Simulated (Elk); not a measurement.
# Optical response of AlAs

AlAs (space group F4̄3m, No. 216); a = 5.661 Å. The response was computed with PBEsol in Elk, for independent particles, on a mesh of 14 × 14 × 14 k-points, with Lorentzian lines of 0.20 eV full width, widened afterwards by a Gaussian of 0.41 eV to dampen the ripples of the k-mesh.

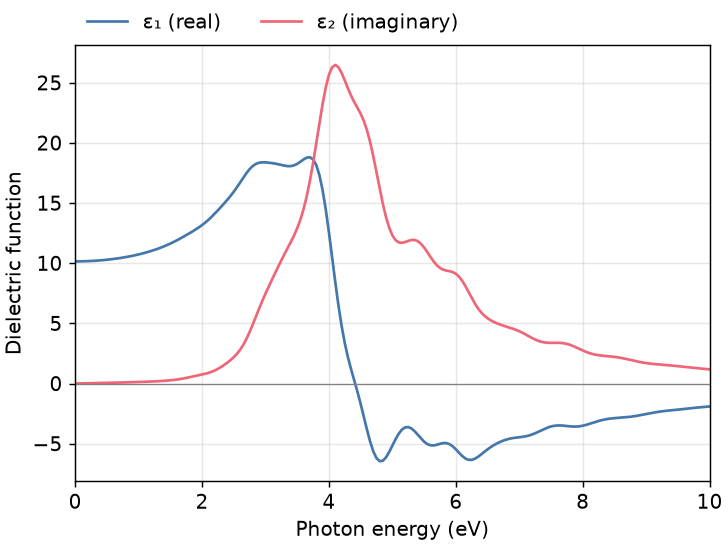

With the ions held still, the dielectric constant at zero frequency is 10.14; its root, 3.18, is the refractive index between the lattice vibrations and the gap. ε₂ is largest at 4.1 eV, where it reaches 26.5. ε₁ turns negative at 4.4 eV. The smallest vertical gap on the mesh is 1.97 eV.

Small bumps, above all near the onset, can be left over from the k-mesh. Excitons are missing, so measured absorption is stronger near its onset. Local fields are left out too. The smallest gap of all, 1.34 eV on the mesh, is indirect; the weak absorption that sets in there needs phonons and is missing here. PBEsol as a rule gives too small gaps, so direct absorption probably starts at a higher energy in the real crystal.

Measured cost of this study's runs, whether or not they are used above (Elk, PBEsol, LAPW, AlAs, 2 atoms, k-mesh 14×14×14), all on 4 threads of Intel Xeon at 2.70GHz, shared host:

| run | wall time |
| --- | --- |
| SCF | 32 s |
| independent-particle spectrum | 8.1 s |

Each time is that of one step. Some steps read the files of earlier runs, which need not all be listed here.
